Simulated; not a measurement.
## Cu$_{3}$N$_{3}$H$_{6}$: single-point calculation

The run: single-point calculation of Cu$_{3}$N$_{3}$H$_{6}$ ((CuNH2)3 ring). Method and program: RKS wB97X/6-31G.

The geometry comes from this level: B3LYP-D4/def2-SVP.

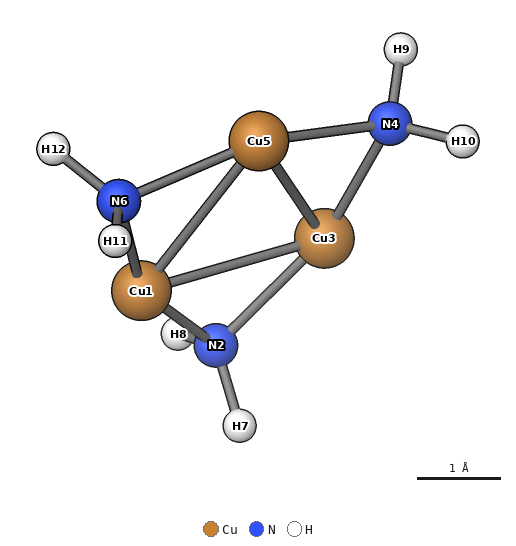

Figure 1. The input geometry (ball-and-stick view, seen at a tilt; atoms are numbered from 1 in the order of the input). Sticks mark near contacts.

The input
```yaml
crystal:
  periodic: [false, false, false]
  atoms:
    - {symbol: Cu, position_ang: [-0.377707, 1.286575, 0.600775]}
    - {symbol: N, position_ang: [0.779919, 0.559778, 1.955666]}
    - {symbol: Cu, position_ang: [0.903743, -0.909139, 0.718259]}
    - {symbol: N, position_ang: [0.559706, -1.907811, -0.890647]}
    - {symbol: Cu, position_ang: [-0.526313, -0.377698, -1.318912]}
    - {symbol: N, position_ang: [-1.339760, 1.348012, -1.064972]}
    - {symbol: H, position_ang: [1.641293, 1.072868, 2.148411]}
    - {symbol: H, position_ang: [0.357534, 0.361831, 2.863844]}
    - {symbol: H, position_ang: [0.075567, -2.800273, -0.783431]}
    - {symbol: H, position_ang: [1.359185, -2.089298, -1.499151]}
    - {symbol: H, position_ang: [-1.074342, 2.082620, -1.722463]}
    - {symbol: H, position_ang: [-2.358805, 1.372523, -1.007379]}
basis:
  gaussian: {orbitals: 6-31G}
hamiltonian: {xc: {name: wB97X}}
accuracy: high
scf: {lower_state_search: full}
```

Run on 4 threads of Arm Neoverse V1, 23 GiB of memory available, shared host.

Run as:
```bash
dft run in.yaml --threads 4 --pin off --events-out ev --progress --plain --max-ram 4787MiB
```

Output
```
Functional definition: wB97X
  name "wB97X"
  cite "Chai & Head-Gordon, J. Chem. Phys. 128, 084106 (2008) doi:10.1063/1.2834918"
  cite "Becke, J. Chem. Phys. 107, 8554 (1997) doi:10.1063/1.475007"
  parameter omega = 0.3/bohr
  parameter cx = 0.157706
  parameter cx1 = 0.726479
  parameter cx2 = 1.04760
  parameter cx3 = -5.70635
  parameter cx4 = 13.2794
  parameter css1 = -4.33879
  parameter css2 = 18.2308
  parameter css3 = -31.7430
  parameter css4 = 17.2901
  parameter cos1 = 2.37031
  parameter cos2 = -11.3995
  parameter cos3 = 6.58405
  parameter cos4 = -3.78132
  # The coefficients of nought are those of the uniform gas.
  exchange = spin_sum(e_x_unif_sr(omega)*poly(b97_u_x, 1 - cx, cx1, cx2, cx3, cx4)) + cx*exact_x_sr(omega)
      + exact_x_lr(omega)
  correlation = spin_sum(e_c_pw_same_spin*poly(b97_u_same, 1, css1, css2, css3, css4))
      + integral(e_c_pw_opposite_spin*poly(b97_u_opposite, 1, cos1, cos2, cos3, cos4))
2903 factors; integrals over basis functions are off by at most 6.0e-9 eV
502 factors; integrals over basis functions are off by at most 1.9e-9 eV
mean field evaluation 1: about -138455.9369 eV, gradient 9.4e1 eV
mean field evaluation 2: about -138456.1269 eV, gradient 9.4e1 eV
mean field evaluation 4: about -138469.7651 eV, gradient 3.0e1 eV
mean field evaluation 8: about -138471.6064 eV, gradient 6.2e-1 eV
mean field evaluation 16: about -138471.6238 eV, gradient 1.0e-3 eV
mean field evaluation 32: about -138438.0478 eV, gradient 1.3e2 eV
mean field evaluation 64: about -138471.6238 eV, gradient 3.5e-6 eV
mean field evaluation 96: about -138471.6238 eV, gradient 8.0e-6 eV
mean field evaluation 128: about -138471.6238 eV, gradient 3.7e-5 eV
mean field evaluation 160: about -138471.6238 eV, gradient 2.5e-4 eV
mean field -138471.62383649 eV, -5088.7383165534 hartree, gradient 8.0e-8 eV, S^2 0.000000; 4 other end points of the search recorded, 0 dependent functions left out
reference -138471.62383210 eV, -5088.7383163921 hartree; 57, 57 occupied and 69, 69 virtual orbitals, 2903 factors
Total energy: -138471.62383210 eV, -5088.7383163921 hartree
```

Key numbers

- outcome: converged
- total energy: −138471.6238 eV
- SCF solution under orbital rotations: stable
- wall time: 1.8 min (CPU time 7.2 min)
- peak memory: 1.4 GiB
